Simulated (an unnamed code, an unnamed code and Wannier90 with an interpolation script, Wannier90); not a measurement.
# G0W0 band structure of SnO2 (Cassiterite)

Wanted: quasiparticle gap and band widths of SnO2 (Cassiterite) over the whole zone.

Main program and level: unnamed code; LDA, Wannier functions and G0W0, plane waves, PAW.

**The experiments to reproduce.**

- Gap 3.6 eV: experimental gap quoted from earlier work; bulk crystal (quoted in “Study on the Photocatalytic Properties of Flower-Shaped SnO2”, 2022, pmc:9565917).

## (1) The structure

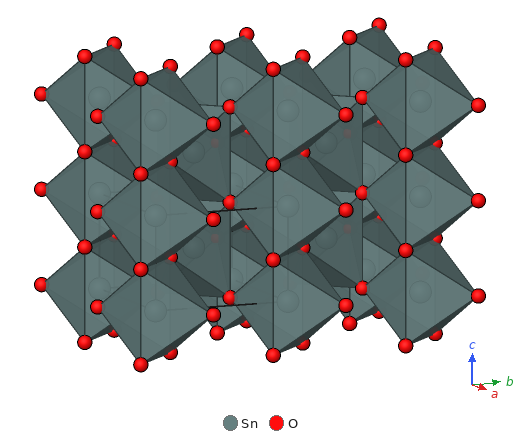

Start, viewed slightly off an axis; tin teal, oxygen red. 1×2×2 cells are drawn. Some periodic images of atoms are drawn too.

The cell and positions come from the Crystallography Open Database and are kept as given unless a step says otherwise. The default PAW set here is soft_2. Its files were made with PBE.

## (2) LDA bands

Levels along a band path, at the cheap level, show where the edges lie and whether the meshes to come will hold them.

This step: DFT, LDA, plane waves, PAW.

File input.yaml:

```yaml
crystal:
  lattice:
    - [4.738, 0.0, 0.0]
    - [0.0, 4.738, 0.0]
    - [0.0, 0.0, 3.1865]
  atoms:
    - { symbol: Sn, position: [0.0, 0.0, 0.0] }
    - { symbol: Sn, position: [0.5, 0.5, 0.5] }
    - { symbol: O, position: [0.3071, 0.3071, 0.0] }
    - { symbol: O, position: [0.1929, 0.8071, 0.5] }
    - { symbol: O, position: [0.6929, 0.6929, 0.0] }
    - { symbol: O, position: [0.8071, 0.1929, 0.5] }
kpoints:
  mp_grid: { grid: [4, 4, 6] }
  band_path:
    path:
      - [[0.0, 0.0, 0.0], [0.0, 0.5, 0.0], [0.5, 0.5, 0.0], [0.0, 0.0, 0.0], [0.0, 0.0, 0.5], [0.0, 0.5, 0.5], [0.5, 0.5, 0.5], [0.0, 0.0, 0.5]]
      - [[0.0, 0.5, 0.0], [0.0, 0.5, 0.5]]
      - [[0.5, 0.5, 0.0], [0.5, 0.5, 0.5]]
    npoints: 10
hamiltonian:
  xc: lda
scf:
  occupations: { method: fermi_dirac, width: 0.02 }
  n_extra_bands: 38
output:
  eigenvalues: true
  fatbands: true
  write_density: true
  write_potential: true
  elf: true
  volumetric_format: npy
```

Run with:

```console
dft run input.yaml --threads 8 --pin off --max-ram 18432MiB --backend cpu --events-out ev --progress --plain --runs-dir out
```

Numbers of over 12 decimals in the logs are rounded to 6 here.

Output:

```text
scf.n_extra_bands = 38 over 26 filled bands (N_el = 52.0): the run solves 64 bands
Engine: dft, aarch64-unknown-linux-gnu
Pseudopotentials: kind: paw
Pseudopotential: Sn, paw, valence charge 14, recommended cutoff 420 eV (normal), Sn.paw
Pseudopotential: O, paw, valence charge 6, recommended cutoff 420 eV (normal), O.paw
Functional definition: SPW92
  exchange = slater_x
  correlation = pw_c
Crystal: 6 atoms, lattice volume = 71.533 Å³
Basis set: ecut = 420 eV, 1411 PW (Γ)
Bands: 64, of which v1, the nominal top of the filled ones, is band 26 counted from 1 (25 counted from 0)
Symmetry: 16 space group operations
Space group: P42/mnm (ITA 136), of the structure as read, at distance tolerance 4.2e-5 Å
k-points: 24 of 96
Non-local potential: Sn, projectors of the file, l = 0: 2, l = 1: 2, l = 2: 2, l = 3: 2
Non-local potential: O, projectors of the file, l = 0: 2, l = 1: 2, l = 2: 1
PAW form: soft (Blöchl's): semilocal exchange-correlation on the pseudo side does not see the compensation charge
PAW frozen core: Sn, regenerated for the run's functional, and the local potential with it (the file was generated under x = pbe(κ = 0.804, μ = 0.219515), c = pbe(β = 0.066725))
PAW frozen core: O, regenerated for the run's functional, and the local potential with it (the file was generated under x = pbe(κ = 0.804, μ = 0.219515), c = pbe(β = 0.066725))
PAW one-centre angular grid: Sn, 590 points (default); XC on 64 Gauss nodes
PAW one-centre angular grid: O, 110 points (default); XC on 64 Gauss nodes
Initial density: superposition of atomic densities (neutral atoms: chi_scale 0, normalization atom), corrected by the library's trained network
Initial wavefunctions: pseudopotential atomic-orbital guess
Functional: x = slater, c = lda
SCF iter   1: F=—  HF=-13980.422629 eV  |F-HF|=—  |Δ(HF+E_count)|=         —  Δρ=1.88e-2  dr2=2.11e-1  ethr=1.77e-3  ⟨swp⟩=6.0  Hψ=7420  notcnv=0  defer=474
preconditioner: auto → Resta (q_TF=auto, 2.587 Å⁻¹)  ε∞=2.0  [insulator: Δε(μ)=0.964 eV  Ē_g=32.182 eV  σ=0.020 eV  W_gap=1.00  n_scr=18 (ndim 8)  ℏωp=31.7 eV  f_vac=0.027  D(μ)=0.00/eV (n_scr^D=0)  ε∞_Penn≈2.0]
SCF iter   2: F=—  HF=-13980.361739 eV  |F-HF|=—  |Δ(HF+E_count)|=   6.09e-2  Δρ=5.84e-3  dr2=9.19e-3  ethr=4.06e-4  ⟨swp⟩=2.7  Hψ=2169  notcnv=0  defer=787
SCF iter   3: F=—  HF=-13980.358158 eV  |F-HF|=—  |Δ(HF+E_count)|=   3.58e-3  Δρ=2.05e-3  dr2=1.63e-3  ethr=1.77e-5  ⟨swp⟩=3.1  Hψ=1473  notcnv=0  defer=788
SCF iter   4: F=—  HF=-13980.357611 eV  |F-HF|=—  |Δ(HF+E_count)|=   5.47e-4  Δρ=6.59e-4  dr2=1.64e-4  ethr=3.14e-6  ⟨swp⟩=1.0  Hψ=748  notcnv=0  defer=788
SCF iter   5: F=—  HF=-13980.357554 eV  |F-HF|=—  |Δ(HF+E_count)|=   5.74e-5  Δρ=7.84e-5  dr2=2.89e-6  ethr=3.15e-7  ⟨swp⟩=2.0  Hψ=1286  notcnv=0  defer=788
SCF iter   6: F=—  HF=-13980.357556 eV  |F-HF|=—  |Δ(HF+E_count)|=   2.07e-6  Δρ=8.99e-6  dr2=5.97e-8  ethr=1.92e-10  ⟨swp⟩=11.2  Hψ=10398  notcnv=0
SCF iter   7: F=-13980.357556 eV  HF=-13980.357556 eV  |F-HF|=1.67e-10  |Δ(HF+E_count)|=   1.74e-8  Δρ=7.87e-7  dr2=2.26e-10  ethr=1.15e-10  ⟨swp⟩=1.0  Hψ=3176  notcnv=0
SCF 1 converged in 7 iterations: F = -13980.357556 eV  dr2 = 2.26e-10
[...]
NSCF: frozen V_eff on 93 k-points
SCF converged after 7 iterations
Free energy (F): -13980.357556 eV
Harris-Foulkes:  -13980.357556 eV  (|F-HF|=1.67e-10)
Internal energy: -13980.357556 eV  (E = F + TS)
E sigma→0 (E₀):  -13980.357556 eV
Fermi energy:    9.726815 eV
--- Per-component energies (eV) ---
  E_band       = -131.425241
  E_kinetic    = 1081.120994
  E_local      = -2867.988596  (includes V_loc(G=0)·N_el)
  E_nonlocal   = 150.981676
  E_hartree    = 1481.730127
  E_xc         = -1041.950932
  E_vxc        = -564.363204  (∫ρ·V_xc dr)
  E_paw        = -8602.646714  (= ΣΔE_a)
  E_vpaw       = -894.646663  (= ΣTr[D̂ρ^β])
  E_aug_tail   = 0.010187  (compensation charges beyond the density's cutoff)
  E_ewald      = -4182.851779
  E_core_change = 1.237482  (= ΣΔE_core)
  E_smearing   = -0.000000  (= −TS)
  E_closure    = 0.000000  (closes the sum)
  Σ components = -13980.357556   (vs F -13980.357556, Δ=0.00e0)
--- Band table (eV; the first three rows and the last of 24) ---
  k-point 0: bands = [... 22 lower, 7.9024, 8.3623, 8.3623, 9.1600, 10.2936, 15.0668, 15.2710, 15.2710, ... 34 higher]
  k-point 1: bands = [... 22 lower, 6.9619, 8.3848, 8.3848, 8.9234, 11.7932, 15.5786, 16.3620, 16.3620, ... 34 higher]
  k-point 2: bands = [... 22 lower, 6.6883, 8.1501, 8.1501, 8.2876, 13.8184, 15.8894, 17.7307, 18.3355, ... 34 higher]
  k-point 23: bands = [... 22 lower, 8.1646, 8.1646, 8.3144, 8.3144, 13.8709, 13.8709, 17.7628, 17.7628, ... 34 higher]
```

It took 3.8 s on 8 threads of Arm Neoverse V1, shared host; peak memory 0.58 GiB; 27 s of CPU time.

The column dr2 measures how far the density is from self-consistency, as an energy; F and HF (Harris–Foulkes) agree once it is small.

Numbers from this step:

* filled bands: 26
* gap: 1.134 eV
* valence top at: Γ
* conduction bottom at: Γ
* least direct gap: 1.134 eV

The gap is direct, at Γ.

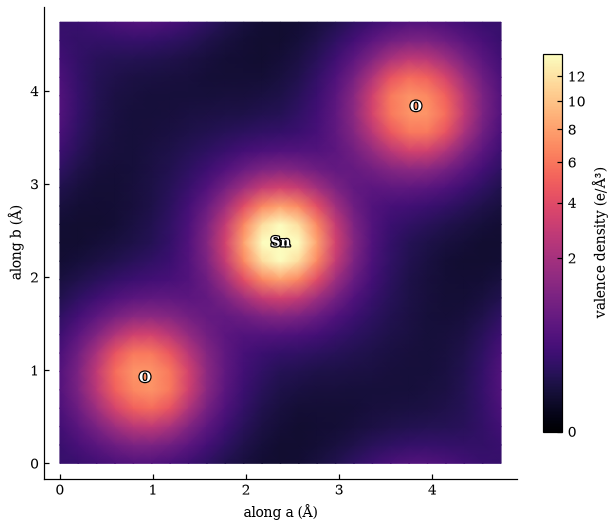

Valence density in the ab plane at fractional z = 0.000, with atoms of Sn and O within 0.2 Å of it. It is the smooth field of the valence electrons, not physical close to the nuclei. The map starts off the cell's origin, so that atoms lie inside it. The colour scale is stretched toward low values.

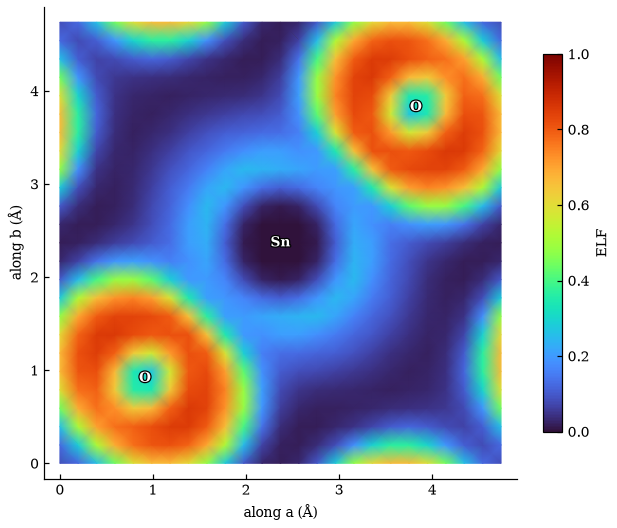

ELF in the ab plane at fractional z = 0.000, with atoms of Sn and O within 0.2 Å of it. It is the smooth field of the valence electrons, not physical close to the nuclei. The map starts off the cell's origin, so that atoms lie inside it.

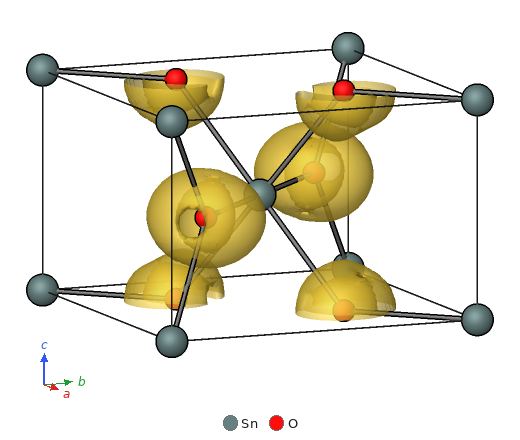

Surface of ELF = 0.78.

## (3) Overlaps and projections on 8×8×12

This step: overlaps and projections of LDA states for Wannier90, plane waves, PAW.

input.yaml, the sections that differ from step 2:

```yaml
kpoints:
  mp_grid: { grid: [4, 4, 6] }
scf:
  occupations: { method: fixed }
  n_extra_bands: 38
output:
  wannier:
    kmesh: [8, 8, 12]
    projections:
      - { species: O, l: p, shell: 2 }
      - { species: Sn, l: s, shell: 5 }
      - { species: Sn, l: p, shell: 5 }
    minimise: false
    seedname: w
    disentanglement: { window: [0.73, 22.37], frozen_window: [0.73, 13.29] }
# crystal, hamiltonian: as in step 2
```

Output:

```text
[...]
Crystal: 6 atoms, lattice volume = 71.533 Å³
Basis set: ecut = 420 eV, 1411 PW (Γ)
Bands: 64, of which v1, the nominal top of the filled ones, is band 26 counted from 1 (25 counted from 0)
Symmetry: 16 space group operations
[...]
k-points: 24 of 96
[...]
--- Band table (eV; the first three rows and the last of 24) ---
  k-point 0: bands = [... 22 lower, 7.9024, 8.3623, 8.3623, 9.1600, 10.2936, 15.0668, 15.2710, 15.2710, ... 34 higher]
  k-point 1: bands = [... 22 lower, 6.9619, 8.3848, 8.3848, 8.9234, 11.7932, 15.5786, 16.3620, 16.3620, ... 34 higher]
  k-point 2: bands = [... 22 lower, 6.6883, 8.1501, 8.1501, 8.2876, 13.8184, 15.8894, 17.7307, 18.3355, ... 34 higher]
  k-point 23: bands = [... 22 lower, 8.1646, 8.1646, 8.3144, 8.3144, 13.8709, 13.8709, 17.7628, 17.7628, ... 34 higher]
[key lines of the parts left out:]
SCF converged after 7 iterations
Free energy (F): -13980.357556 eV
Fermi energy:    9.160023 eV
```

Elapsed: 14 s, on 8 threads; peak memory 1.6 GiB; 79 s of CPU time.

[end of part 1 of 3]

[Paths, hosts, dates, memory and timing lines, banners, echoed tables and standing remarks are left out of the program output.]

[Logs are printed without paths, hosts, clocks, repeated set-up lines and the standing remarks that a program may print on its own settings, such as how far it seeks lower states.]

[Runs of the session that timed out or met a known fault of the program may be left out.]

[Hosts, paths, dates, database ids (printed as entryN), source tags and the programs' standing remarks are cut or masked in the printed files.]
